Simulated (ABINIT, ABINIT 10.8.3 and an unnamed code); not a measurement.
# KRb2GaF6 (Fm-3m): one GW calculation in two programs

Wanted: a cross-check of GW on KRb2GaF6 (Fm-3m) between programs and kinds of potentials.

Method: PBEsol and many-body steps on it, plane waves, in ABINIT 10.8.3 and the unnamed code.

### 1. The starting structure

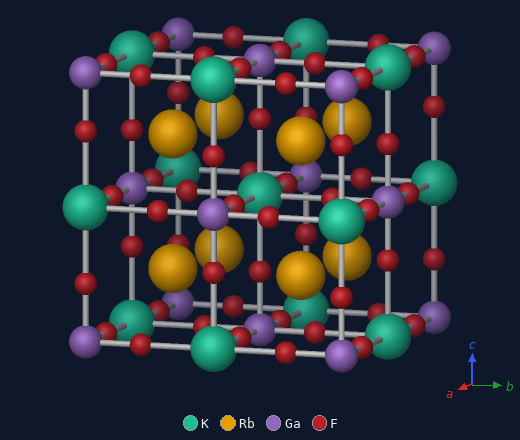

The cell as given, slightly off an axis (potassium teal, rubidium orange, gallium purple, fluorine red). This picture shows the conventional cell, with its axes. Some periodic images of atoms are drawn too.

The cell and positions are those that the Materials Project relaxed with its own functionals (PBE, PBE+U or r2SCAN), kept fixed.

### 2. Empty states on the mesh, 2×2×2 mesh, 600 bands

This step: ABINIT 10.8.3; DFT, PBEsol, plane waves, norm-conserving pseudopotentials.

The sums over transitions need many empty states on a uniform mesh; this step solves for them.

run.abi reads:

```
acell 3*1.0 Angstrom
rprim 
  -0.000000000000 4.378547672900 4.378547672900
  4.378547672900 -0.000000000000 4.378547672900
  4.378547672900 4.378547672900 -0.000000000000
ntypat 4
znucl 19 37 31 9
natom 10
typat 1 2 2 3 4 4 4 4 4 4
xred 
  0.500000000000 0.500000000000 0.500000000000
  0.750000000000 0.750000000000 0.750000000000
  0.250000000000 0.250000000000 0.250000000000
  0.000000000000 0.000000000000 0.000000000000
  0.783440950000 0.216559050000 0.783440950000
  0.216559050000 0.216559050000 0.783440950000
  0.783440950000 0.783440950000 0.216559050000
  0.783440950000 0.216559050000 0.216559050000
  0.216559050000 0.783440950000 0.216559050000
  0.216559050000 0.783440950000 0.783440950000
pp_dirpath "pseudos"
pseudos "K.upf, Rb.upf, Ga.upf, F.upf"
ecut 45
ngkpt 2 2 2
nshiftk 1
shiftk 0 0 0
kptopt 1
chksymbreak 0
iscf -2
irdden 1
istwfk *1
nband 600
nbdbuf 54
tolwfr 1e-09
nstep 60
prtvol 0
indata_prefix "in"
outdata_prefix "out"
tmpdata_prefix "tmp"
```

Started as:

```console
OMP_NUM_THREADS=1 mpirun -n 8 abinit run.abi > log
```

Numbers of over 12 decimals in the logs are rounded to 6 here.

Log:

```text
.Version 10.8.3 of ABINIT. v10.8.2 released Aug 2026.

 Symmetries : space group Fm -3 m (#225); Bravais cF (face-center cubic)
[... echo of the input left out ...]
== DATASET  1 ==================================================================
-   mpi_nproc: 8, omp_nthreads: 1 (-1 if OMP is not activated)
-    --> not optimal distribution: autoparal keyword recommended in input file <--

--- !DatasetInfo
iteration_state: {dtset: 1, }
dimensions: {natom: 10, nkpt: 3, mband: 600, nsppol: 1, nspinor: 1, nspden: 1, mpw: 16361, }
cutoff_energies: {ecut:  45.0, pawecutdg:  -1.0, }
[...]
4.54750    4.55090    4.56213    4.56231    4.56330    4.56459    4.56568    4.56618
   4.57122    4.57158    4.57287    4.57338    4.57544    4.57963    4.58118    4.61533
 prteigrs : prtvol=0 or 1, do not print more k-points.

== END DATASET(S) ==============================================================
================================================================================

 -outvars: echo values of variables after computation  --------
            nband         600
             nkpt           3
          spgroup         225
 [... the other variables as echoed above ...]

 Calculation completed.
```

Wall time 37 min (8 MPI ranks of Arm Neoverse N1, shared host); peak memory 1.4 GiB.

Numbers from this step:

| Item | Value |
| --- | --- |
| gap | 6.190 eV |
| k of the valence top | 0, 0, 0 |
| k of the conduction bottom | 0, 0, 0 |
| least direct gap | 6.190 eV |
| k points computed | 3 |
| lowest point of the top converged band, above the valence top | 115.4721 eV |

On this mesh the gap is 6.190 eV.

The density comes from a self-consistent run that is not shown.

### 3. Screening, 2×2×2 mesh, 249 bands, screening to 141.5 eV

The RPA dielectric matrix is built and inverted for each q.

This step: RPA screening on PBEsol, plane waves, norm-conserving pseudopotentials.

run.abi: that of step 2 with these lines changed.

```diff
@@ -28,10 +28,11 @@
 chksymbreak 0
-iscf -2
-irdden 1
 istwfk *1
-nband 600
-nbdbuf 54
-tolwfr 1e-09
-nstep 60
-prtvol 0
+occopt 1
+irdwfk 1
+optdriver 3
+nband 249
+ecuteps 5.2
+inclvkb 2
+awtr 1
+symchi 1
 indata_prefix "in"
```

Log:

```text
.Version 10.8.3 of ABINIT. v10.8.2 released Aug 2026.

 Symmetries : space group Fm -3 m (#225); Bravais cF (face-center cubic)
[... echo of the input left out ...]
== DATASET  1 ==================================================================
-   mpi_nproc: 8, omp_nthreads: 1 (-1 if OMP is not activated)

--- !DatasetInfo
iteration_state: {dtset: 1, }
dimensions: {natom: 10, nkpt: 3, mband: 249, nsppol: 1, nspinor: 1, nspden: 1, mpw: 16361, }
cutoff_energies: {ecut:  45.0, pawecutdg:  -1.0, }
electrons: {nelect:   9.00000000E+01, charge:   0.00000000E+00, occopt:   1.00000000E+00, tsmear:   1.00000000E-02, }

 SCREENING: Calculation of the susceptibility and dielectric matrices

 Based on a program developped by R.W. Godby, V. Olevano, G. Onida, and L. Reining.
 Incorporated in ABINIT by V. Olevano, G.-M. Rignanese, and M. Torrent.
.Using double precision arithmetic ; gwpc =  8

[... cell and pseudopotentials left out ...]
--------------------------------------------------------------------------------

 ==== K-mesh for the wavefunctions ====
 Number of points in the irreducible wedge :     3
[... list of points left out ...]
 Together with 48 symmetry operations and time-reversal symmetry
 yields     8 points in the full Brillouin Zone.

 ==== Q-mesh for the screening function ====
 Number of points in the irreducible wedge :     3
[... list of points left out ...]
 Together with 48 symmetry operations and time-reversal symmetry
 yields     8 points in the full Brillouin Zone.

 setmesh: FFT mesh size selected  =    48x   48x   48
          total number of points  =       110592

 vcoul_init : cutoff-mode = AUXILIARY_FUNCTION
 q-points for optical limit:   1
     1)      0.000010    0.000020    0.000030

- screening: taking advantage of time-reversal symmetry
- Maximum band index for partially occupied states nbvw = 45
- Remaining bands to be divided among processors   nbcw = 204
- Number of bands treated by each node ~25

 Number of electrons calculated from density =   90.0000; Expected =   90.0000
 average of density, n =  0.079438
 r_s =    1.4431
 omega_plasma =   27.1874 [eV]

 calculating chi0 at frequencies [eV] :
  1    0.000000E+00    0.000000E+00
  2    0.000000E+00    2.718745E+01

--------------------------------------------------------------------------------
  q-point number  1        q = ( 0.000000, 0.000000, 0.000000) [r.l.u.]
--------------------------------------------------------------------------------
[... chi0 elements left out ...]
 For q-point:  0.000010 0.000020 0.000030
  dielectric constant =   2.0645
  dielectric constant without local fields =   2.2738

  Average fulfillment of the sum rule on Im[epsilon] for q-point    1 :     50.20  [%]
[... wings left out ...]
  q-point number  2        q = ( 0.500000, 0.000000, 0.000000) [r.l.u.]
--------------------------------------------------------------------------------
[... chi0 elements left out ...]
  Average fulfillment of the sum rule on Im[epsilon] for q-point    2 :     53.86  [%]

 [... 1 further q-points ...]
```

Elapsed: 5.1 min, on 8 MPI ranks; peak memory 5.8 GiB.

This step gave:

```
ε∞ with local fields, on this mesh, along the program's q direction : 2.064
the same without local fields                                       : 2.274
plasma frequency                                                    : 27.19 eV
plane waves in the screening matrix                                 : 645
```

Local fields lower ε∞ by 9 %. On a Γ-centred mesh this coarse the value itself is usually too large, while a short band sum pulls it down.

### 4. ABINIT, norm-conserving, Godby-Needs plasmon pole

The self-energy is evaluated for the states that the input lists, and the levels follow from it, in one-shot runs by the linearised quasiparticle equation.

This step: G0W0 on PBEsol, plane waves, norm-conserving pseudopotentials.

run.abi: that of step 3 with these lines changed.

```diff
@@ -31,8 +31,15 @@
 irdwfk 1
-optdriver 3
+optdriver 4
 nband 249
+gwcalctyp 0
+ecutsigx 45
+symsigma 1
+nkptgw 1
+kptgw 
+  0.0000000000 0.0000000000 0.0000000000
+bdgw 
+  43 48
 ecuteps 5.2
-inclvkb 2
-awtr 1
-symchi 1
+irdscr 1
+ppmodel 1
 indata_prefix "in"
```

Log:

```text
.Version 10.8.3 of ABINIT. v10.8.2 released Aug 2026.

 Symmetries : space group Fm -3 m (#225); Bravais cF (face-center cubic)
[... echo of the input left out ...]
== DATASET  1 ==================================================================
-   mpi_nproc: 8, omp_nthreads: 1 (-1 if OMP is not activated)

--- !DatasetInfo
iteration_state: {dtset: 1, }
dimensions: {natom: 10, nkpt: 3, mband: 249, nsppol: 1, nspinor: 1, nspden: 1, mpw: 16361, }
cutoff_energies: {ecut:  45.0, pawecutdg:  -1.0, }
electrons: {nelect:   9.00000000E+01, charge:   0.00000000E+00, occopt:   1.00000000E+00, tsmear:   1.00000000E-02, }

 SIGMA: Calculation of the GW corrections

 Based on a program developped by R.W. Godby, V. Olevano, G. Onida, and L. Reining.
 Incorporated in ABINIT by V. Olevano, G.-M. Rignanese, and M. Torrent.
.Using double precision arithmetic ; gwpc =  8

[... cell and pseudopotentials left out ...]
--------------------------------------------------------------------------------

 ==== K-mesh for the wavefunctions ====
 Number of points in the irreducible wedge :     3
[... list of points left out ...]
 Together with 48 symmetry operations and time-reversal symmetry
 yields     8 points in the full Brillouin Zone.

 ==== Q-mesh for screening function ====
 Number of points in the irreducible wedge :     3
[... list of points left out ...]
 Together with 48 symmetry operations and time-reversal symmetry
 yields     8 points in the full Brillouin Zone.

 vcoul_init : cutoff-mode = AUXILIARY_FUNCTION
 q-points for optical limit:   1
     1)      0.000010    0.000020    0.000030
 setmesh: FFT mesh size selected  =    72x   72x   72
          total number of points  =       373248

 Number of electrons calculated from density =   90.0000; Expected =   90.0000
 average of density, n =  0.079438
 r_s =    1.4431
 omega_plasma =   27.1874 [eV]

 === KS Band Gaps ===
  >>>> For spin  1
   Minimum direct gap =   6.1897 [eV], located at k-point      :   0.0000  0.0000  0.0000
   Fundamental gap    =   6.1897 [eV], Top of valence bands at :   0.0000  0.0000  0.0000
                                       Bottom of conduction at :   0.0000  0.0000  0.0000
 SIGMA fundamental parameters:
 PLASMON POLE MODEL  1
 number of plane-waves for SigmaX                16361
 number of plane-waves for SigmaC and W            645
 number of plane-waves for wavefunctions         16361
 number of bands                                   249
 number of independent spin polarizations            1
 number of spinorial components                      1
 number of k-points in IBZ                           3
 number of q-points in IBZ                           3
 number of symmetry operations                      48
 number of k-points in BZ                            8
 number of q-points in BZ                            8
 number of frequencies for dSigma/dE                 9
 frequency step for dSigma/dE [eV]                0.25
 number of omega for Sigma on real axis              0
 max omega for Sigma on real axis  [eV]           0.00
 zcut for avoiding poles [eV]                     0.10

 EPSILON^-1 parameters (SCR file):
 dimension of the eps^-1 matrix on file            645
 dimension of the eps^-1 matrix used               645
 number of plane-waves for wavefunctions         16361
 number of bands                                   249
 number of q-points in IBZ                           3
 number of frequencies                               2
 number of real frequencies                          1
 number of imag frequencies                          1

 matrix elements of self-energy operator (all in [eV])

 Perturbative Calculation

--- !SelfEnergy_ee
iteration_state: {dtset: 1, }
kpoint     : [   0.000,    0.000,    0.000, ]
spin       : 1
KS_gap     :    6.190
QP_gap     :    9.751
Delta_QP_KS:    3.561
data: !SigmaeeData |
     Band     E0 <VxcDFT>   SigX SigC(E0)      Z dSigC/dE  Sig(E)    E-E0       E
       43  -0.821 -22.439 -29.922   5.174   0.813  -0.230 -24.317  -1.878  -2.699
       44  -0.821 -22.439 -29.922   5.174   0.813  -0.230 -24.317  -1.878  -2.699
       45  -0.821 -22.439 -29.922   5.174   0.813  -0.230 -24.317  -1.878  -2.699
       46   5.369 -10.808  -6.266  -2.656   0.892  -0.121  -9.124   1.684   7.052
       47   8.334  -8.349  -3.744  -2.642   0.903  -0.108  -6.577   1.773  10.106
       48   8.334  -8.349  -3.744  -2.642   0.903  -0.108  -6.577   1.773  10.106

== END DATASET(S) ==============================================================
================================================================================

 -outvars: echo values of variables after computation  --------
           etotal      0.0000000000E+00
            nband         249
             nkpt           3
          spgroup         225
 [... the other variables as echoed above ...]

 Calculation completed.
```

Run time: 39 s. Hardware: 8 MPI ranks; peak memory 3.8 GiB; 5.2 min of CPU time.

This step gave:

- G0W0 gap on the points computed: 9.751 eV
- starting gap on the mesh: 6.190 eV
- k of the valence top: 0, 0, 0
- k of the conduction bottom: 0, 0, 0
- Z at the valence top: 0.813
- Z at the conduction bottom: 0.892
- least direct G0W0 gap on the computed points: 9.751 eV

The gap on the mesh goes from 6.19 eV to 9.75 eV, a correction of +3.56 eV.

### 5. Screening, 2×2×2 mesh, 249 bands, screening to 141.5 eV

This step: RPA screening on PBEsol, plane waves, norm-conserving pseudopotentials.

run.abi: that of step 4 with these lines changed.

```diff
@@ -31,15 +31,14 @@
 irdwfk 1
-optdriver 4
+optdriver 3
 nband 249
-gwcalctyp 0
-ecutsigx 45
-symsigma 1
-nkptgw 1
-kptgw 
-  0.0000000000 0.0000000000 0.0000000000
-bdgw 
-  43 48
 ecuteps 5.2
-irdscr 1
-ppmodel 1
+inclvkb 2
+awtr 1
+symchi 1
+gwcalctyp 2
+nfreqre 16
+freqremax 40 eV
+nfreqim 8
+spmeth 1
+nomegasf 120
 indata_prefix "in"
```

Log:

```text
.Version 10.8.3 of ABINIT. v10.8.2 released Aug 2026.

 Symmetries : space group Fm -3 m (#225); Bravais cF (face-center cubic)
[... echo of the input left out ...]
== DATASET  1 ==================================================================
-   mpi_nproc: 8, omp_nthreads: 1 (-1 if OMP is not activated)

--- !DatasetInfo
iteration_state: {dtset: 1, }
dimensions: {natom: 10, nkpt: 3, mband: 249, nsppol: 1, nspinor: 1, nspden: 1, mpw: 16361, }
cutoff_energies: {ecut:  45.0, pawecutdg:  -1.0, }
electrons: {nelect:   9.00000000E+01, charge:   0.00000000E+00, occopt:   1.00000000E+00, tsmear:   1.00000000E-02, }

 SCREENING: Calculation of the susceptibility and dielectric matrices

 Based on a program developped by R.W. Godby, V. Olevano, G. Onida, and L. Reining.
 Incorporated in ABINIT by V. Olevano, G.-M. Rignanese, and M. Torrent.
.Using double precision arithmetic ; gwpc =  8

[... cell and pseudopotentials left out ...]
--------------------------------------------------------------------------------

 ==== K-mesh for the wavefunctions ====
 Number of points in the irreducible wedge :     3
[... list of points left out ...]
 Together with 48 symmetry operations and time-reversal symmetry
 yields     8 points in the full Brillouin Zone.

 ==== Q-mesh for the screening function ====
 Number of points in the irreducible wedge :     3
[... list of points left out ...]
 Together with 48 symmetry operations and time-reversal symmetry
 yields     8 points in the full Brillouin Zone.

 setmesh: FFT mesh size selected  =    48x   48x   48
          total number of points  =       110592

 vcoul_init : cutoff-mode = AUXILIARY_FUNCTION
 q-points for optical limit:   1
     1)      0.000010    0.000020    0.000030

- screening: taking advantage of time-reversal symmetry
- Maximum band index for partially occupied states nbvw = 45
- Remaining bands to be divided among processors   nbcw = 204
- Number of bands treated by each node ~25

 Number of electrons calculated from density =   90.0000; Expected =   90.0000
 average of density, n =  0.079438
 r_s =    1.4431
 omega_plasma =   27.1874 [eV]

 calculating chi0 at frequencies [eV] :
  1    0.000000E+00    0.000000E+00
  2    2.666667E+00    0.000000E+00
  3    5.333333E+00    0.000000E+00
[...]
23    0.000000E+00    6.924170E+01
 24    0.000000E+00    9.749306E+01

--------------------------------------------------------------------------------
  q-point number  1        q = ( 0.000000, 0.000000, 0.000000) [r.l.u.]
--------------------------------------------------------------------------------
[... chi0 elements left out ...]
  [... further frequencies ...]

 No. of calculated frequencies >  15, stop printing
 For q-point:  0.000010 0.000020 0.000030
  dielectric constant =   2.0707
  dielectric constant without local fields =   2.2815

  Average fulfillment of the sum rule on Im[epsilon] for q-point    1 :     50.20  [%]
[... wings left out ...]
  q-point number  2        q = ( 0.500000, 0.000000, 0.000000) [r.l.u.]
--------------------------------------------------------------------------------
[... chi0 elements left out ...]
  [... further frequencies ...]

 No. of calculated frequencies >  15, stop printing
  Average fulfillment of the sum rule on Im[epsilon] for q-point    2 :     53.86  [%]

 [... 1 further q-points ...]
```

It took 5.5 min on 8 MPI ranks; peak memory 11 GiB.

Numbers from this step:

```yaml
eps_infinity_with_local_fields_on_this_mesh_along_the_program_s_q_direction: 2.071
the_same_without_local_fields: 2.281
plasma_frequency: 27.19 eV
plane_waves_in_the_screening_matrix: 645
```

(Part 1 of 2 ends here.)

[Paths, hosts, dates, memory and timing lines, banners, echoed tables and standing remarks are left out of the program output.]

[Logs are printed without paths, hosts, clocks, repeated set-up lines and the standing remarks that a program may print on its own settings, such as how far it seeks lower states.]

[Runs of the session that timed out or met a known fault of the program may be left out.]

[Hosts, paths, dates, database ids (printed as entryN), source tags and the programs' standing remarks are cut or masked in the printed files.]

[G0W0 gaps are taken among the corrected bands and points alone; a level outside them can change the order at an edge.]

[Where the unnamed code stands beside ABINIT at settings called matched, ABINIT's density can come from a denser mesh and the files from another edition; pairs whose starting gaps differed by over 0.03 eV were left out, so agreement reads better than it is.]
